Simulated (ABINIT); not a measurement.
# The band structure of RbCl

RbCl (space group Fm3̄m, No. 225), with a = 6.548 Å. The plot shows bands computed with LDA in ABINIT (a plane-wave cutoff of 653 eV). Dots are the computed points. Zero is the top of the valence band.

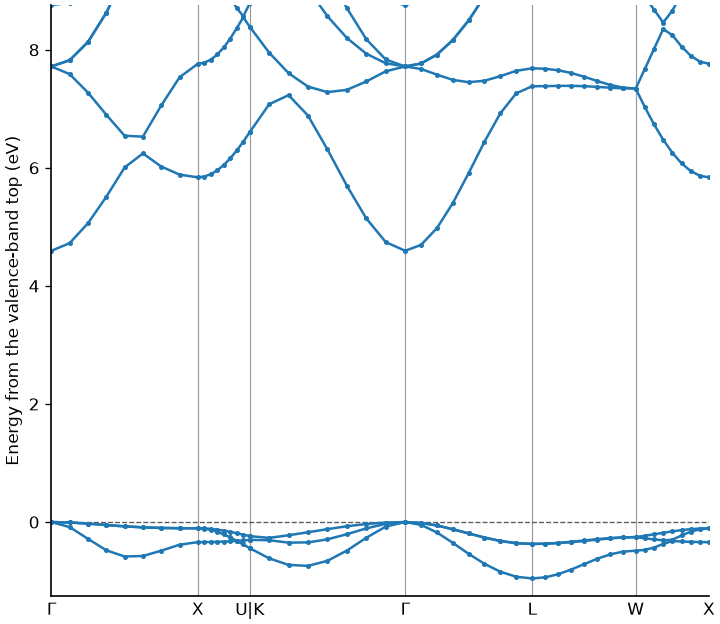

**Where on the path is the highest filled state?** At Γ.

**Where is the bottom of the conduction band?** At Γ.

**Is the gap on this path direct, and how large is it?** Direct, 4.59 eV.

Gaps from LDA tend to fall short of measured ones, often by a third or more.

Measured cost of this study's runs, whether or not they are used above (ABINIT, LDA, RbCl, 2 atoms, cutoff 24 Ha), all on 4 MPI ranks of Arm Neoverse V2, shared host:

| run | k-mesh | wall time |
| --- | --- | --- |
| SCF | 6×6×6 | 5.5 s |
| bands | – | 9.2 s |

Each time is that of one step. Some steps read the files of earlier runs, which need not all be listed here.
